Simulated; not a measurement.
# Single-point calculation, with input and output: Ti

System: Ti (1 atom in the cell).
Method: DFT, r2SCAN, plane waves, PAW, no spin polarisation.

The structure derives from an entry of the Crystallography Open Database. Figures and captions count atoms from 1; the log counts them from 0 in places.

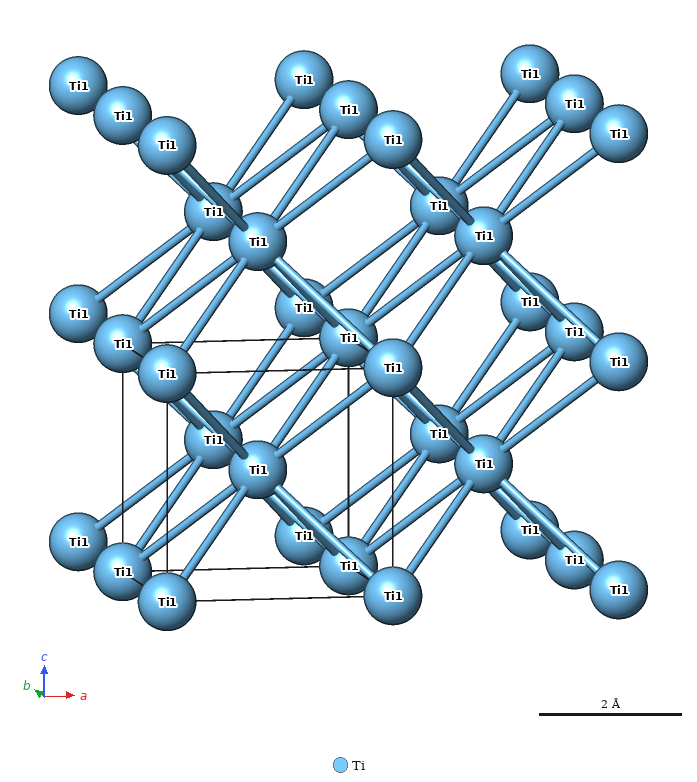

Fig. 1: The input geometry (ball-and-stick view of the cell 2 times as large as that of the calculation, set on its symmetry axes, repeated 2 × 2 × 2, seen slightly off an axis; atoms are numbered from 1 in the order of the input). Near neighbours in the crystal (not all of them lie inside the picture): Ti has 8 Ti at 2.82 Å.

**Input file**
```yaml
crystal:
  lattice:
    - [2.8161325264, 0.0, 0.0]
    - [-0.9387108421, 2.6550752082, 0.0]
    - [0.9387108421, 1.3275376041, 2.2993625793]
  atoms:
    - { symbol: Ti, position: [0.0, 0.0, 0.0] }
basis:
  ecutwfc: 500
kpoints:
  mp_grid: { grid: [13, 13, 15] }
hamiltonian:
  xc: r2scan
scf:
  occupations: { method: fermi_dirac, width: 0.01 }
  initial_density: { chi_scale: 0.3 }
output:
  forces: true
  eigenvalues: true
  stress: true
```

Machine: 1 thread of Intel Xeon @ 2.50GHz (Skylake/Cascade Lake), 189 GiB of memory available, shared host.

Run as:
```bash
dft run input.yaml --threads 1 --pin off --max-ram 2560MiB --backend cpu --events-out ev --progress --plain --runs-dir out
```

**Output**
```
Warning: crystal.symmetry: narrowed to the stabiliser of the k-point mesh — unitary ops 48 → 4; excluded 44 operations that carry a point of the 13×13×15 mesh (shift [0, 0, 0]) off the mesh (the run samples exactly the mesh kpoints.mp_grid names, as under crystal.symmetry.detect: false, and its converged state has the mesh's symmetry, not the crystal's; ε∞, the Born charges and the force constants of a linear response (`dielectric:` by the response, `phonons.method: dfpt`) are averaged over those of the crystal's operations that the state keeps within a tolerance, where `mesh_tensors`, `unaveraged_element` or `gamma_mean_max_change_ev_ang2` stands beside them; a row that `dielectric.field_direction` solves alone is averaged likewise, with nothing beside; a Γ-centred mesh of equal divisions is mapped onto itself by every operation and keeps the whole group, as does a half-shifted one under kpoints.further_shifts: images)
Engine: dft, x86_64-unknown-linux-gnu
Pseudopotentials: kind: paw
Pseudopotential: Ti, paw, valence charge 12, recommended cutoff 500 eV (meta_gga), Ti.paw
Functional definition: r2SCAN
  parameter k0 = 0.174
  parameter k1 = 0.065
  parameter a1 = 4.9479
  exchange = r2scan_x(k0 = k0, k1 = k1, a1 = a1)
  correlation = r2scan_c
Crystal: 1 atoms, lattice volume = 17.192 Å³
Basis set: ecut = 500 eV, 429 PW (Γ), exchange–correlation on 96×96×96 points (64 copies of the dense FFT grid, shifted against one another)
Bands: 10, of which v1, the nominal top of the filled ones, is band 6 counted from 1 (5 counted from 0)
Symmetry: 4 space group operations
k-points: 686 of 2535
Non-local potential: Ti, projectors of the file, l = 0: 3, l = 1: 2, l = 2: 3, l = 3: 1
PAW form: soft (Blöchl's): semilocal exchange-correlation on the pseudo side does not see the compensation charge
PAW frozen core: Ti, regenerated for the run's functional (the file was generated under x = pbe(κ = 0.804, μ = 0.2195149727645171), c = pbe(β = 0.06672455060314922))
PAW one-centre angular grid: Ti, 590 points (default); XC on 160 Gauss nodes
Initial density: superposition of atomic densities (chi_scale 0.3, normalization cell)
Initial wavefunctions: pseudopotential atomic-orbital guess
Functional: x = r2scan, c = r2scan; τ floored in thin density (d = 2e-4 eV/Å³)
SCF iter   1: F=—  HF=-2504.395495 eV  |F-HF|=—  |Δ(HF+E_count)|=         —  Δρ=6.42e-2  dr2=7.72e-1  dr2_τ=1.32e-2  ethr=3.10e-3  ⟨swp⟩=4.4  Hψ=34914  notcnv=0
preconditioner: auto → none  [metal: Δε(μ)=0.002 eV  Ē_g=4.929 eV  σ=0.010 eV  W_gap=0.05  n_scr=0 (ndim 8)  ℏωp=17.9 eV  f_vac=0.000  D(μ)=2.58/eV (n_scr^D=42)]
SCF iter   2: F=—  HF=-2504.246619 eV  |F-HF|=—  |Δ(HF+E_count)|=   1.49e-1  Δρ=2.04e-2  dr2=4.63e-2  dr2_τ=1.48e-2  ethr=3.10e-3  ⟨swp⟩=2.8  Hψ=18889  notcnv=0  defer=112
SCF iter   3: F=—  HF=-2504.231655 eV  |F-HF|=—  |Δ(HF+E_count)|=   1.50e-2  Δρ=5.35e-3  dr2=2.73e-3  dr2_τ=3.55e-4  ethr=3.86e-4  ⟨swp⟩=2.4  Hψ=12517  notcnv=0  defer=112
SCF iter   4: F=—  HF=-2504.234199 eV  |F-HF|=—  |Δ(HF+E_count)|=   2.54e-3  Δρ=8.49e-4  dr2=7.93e-5  dr2_τ=1.04e-5  ethr=2.27e-5  ⟨swp⟩=2.6  Hψ=12793  notcnv=0  defer=112
SCF iter   5: F=—  HF=-2504.234209 eV  |F-HF|=—  |Δ(HF+E_count)|=   1.03e-5  Δρ=9.45e-5  dr2=1.14e-6  dr2_τ=1.31e-7  ethr=6.61e-7  ⟨swp⟩=3.0  Hψ=13607  notcnv=0  defer=112
SCF iter   6: F=-2504.234209 eV  HF=-2504.234209 eV  |F-HF|=2.55e-8  |Δ(HF+E_count)|=   3.03e-7  Δρ=1.54e-5  dr2=3.05e-8  dr2_τ=1.99e-9  ethr=8.33e-10  ⟨swp⟩=5.6  Hψ=33305  notcnv=0
SCF 1 converged in 6 iterations: F = -2504.234209 eV  dr2 = 3.05e-8
  greatest PAW one-centre occupation: 1.000 electrons in one spin orbital (limit 2), on the Ti atom at site 0 (counted from 0), in its partial waves of l = 1
```

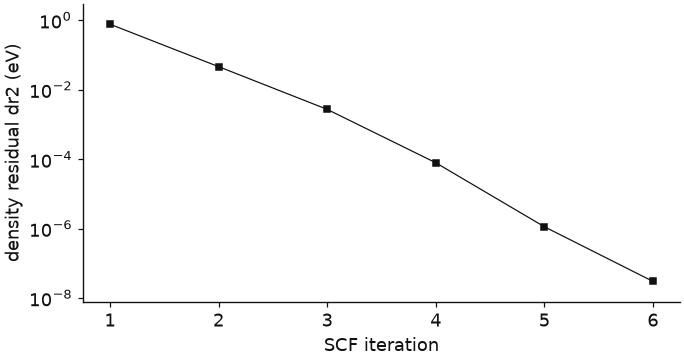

Fig. 2: Convergence of the self-consistent field: density residual dr2 against the SCF iteration. The residual falls at every step.

```
SCF converged after 6 iterations
Free energy (F): -2504.234209 eV
Harris-Foulkes:  -2504.234209 eV  (|F-HF|=2.55e-8)
Internal energy: -2504.233530 eV  (E = F + TS)
E sigma→0 (E₀):  -2504.233870 eV
Entropy (-TS):   -0.000678 eV (-0.678 meV/atom)
Fermi energy:    13.277997 eV
--- Per-component energies (eV) ---
  E_band       = -168.101930
  E_kinetic    = 272.802252
  E_local      = -804.165507  (includes V_loc(G=0)·N_el)
  E_nonlocal   = 7.594857
  E_hartree    = 329.807575
  E_xc         = -92.823551
  E_vxc        = -132.714798  (∫ρ·V_xc dr)
  E_paw        = -1056.891881  (= ΣΔE_a)
  E_vpaw       = -180.392126  (= ΣTr[D̂ρ^β])
  E_aug_tail   = 0.000090  (compensation charges beyond the density's cutoff)
  E_vtau       = 9.151866  (kinetic-family band-sum trace: ∫τ·v_τ [+ j·A + Jᵃ·Aᵃ] dr)
  E_ewald      = -1160.303908
  E_core_change = -0.253457  (= ΣΔE_core)
  E_smearing   = -0.000678  (= −TS)
  E_closure    = 0.000000  (closes the sum)
  Σ components = -2504.234209   (vs F -2504.234209, Δ=0.00e0)
--- Forces (eV/Å), atoms counted from 1 ---
  atom   1  Ti     0.00000000     0.00000000    -0.00000000
  max |Σ_I F_I| component: 3.08e-33 eV/Å
--- Stress (GPa, compression-positive) ---
        0.176163      -0.166811      -0.143278
       -0.166811       0.058210      -0.202626
       -0.143278      -0.202626      -0.437636
  P = ⅓ Tr σ = -0.0678 GPa (-0.678 kbar)
--- Band table (eV; the first three rows and the last of 686) ---
  k-point 0: bands = ["-45.6144", "-20.3983", "-20.3965", "-20.3921", "6.9050", "14.4389", "14.4407", "14.4434", "16.2442", "16.2452"]
  k-point 1: bands = ["-45.6083", "-20.4287", "-20.4039", "-20.3967", "7.0656", "14.3683", "14.4167", "14.5540", "16.1578", "16.2484"]
  k-point 2: bands = ["-45.5910", "-20.5193", "-20.4316", "-20.3974", "7.5315", "14.1622", "14.3045", "14.8884", "15.9860", "16.2653"]
  k-point 685: bands = ["-45.3767", "-20.8829", "-20.8757", "-20.8718", "11.0390", "11.0478", "17.2795", "17.2811", "17.4174", "21.7764"]
```

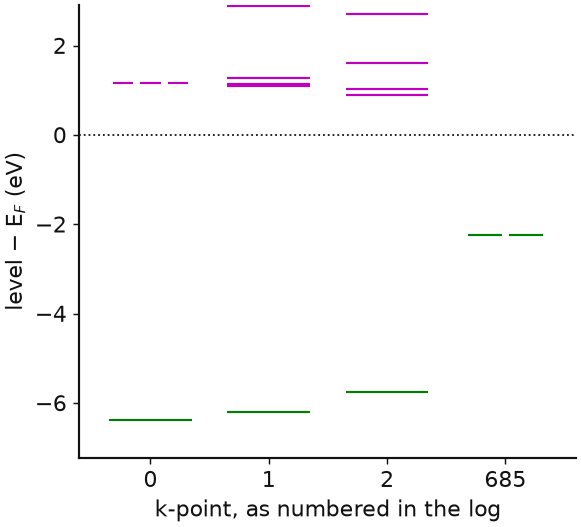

Fig. 3: Kohn–Sham levels near the Fermi level (dotted) at the few k-points that the log prints; levels within 0.02 eV of each other stand side by side. The system is metallic on the full mesh.

**Summary**

```csv
quantity,value
outcome,converged
space group (tolerance 0.01 Å),Im-3m (229)
electrons treated,12
free energy,−2504.2342 eV
Fermi energy,13.278 eV
gap on the k-point mesh,none (metallic)
pressure,−0.07 GPa
largest force (length of the vector),under 0.001 eV/Å
wall time,30 s
peak memory,0.5 GiB
```

Settings chosen away from the usual ones: scf.occupations.method set to fermi_dirac (from gaussian); scf.occupations.width set to 0.01 (from 0.1); scf.initial_density.chi_scale set to 0.3. Warnings of the run: the k-point mesh lowers the symmetry that the run can use.
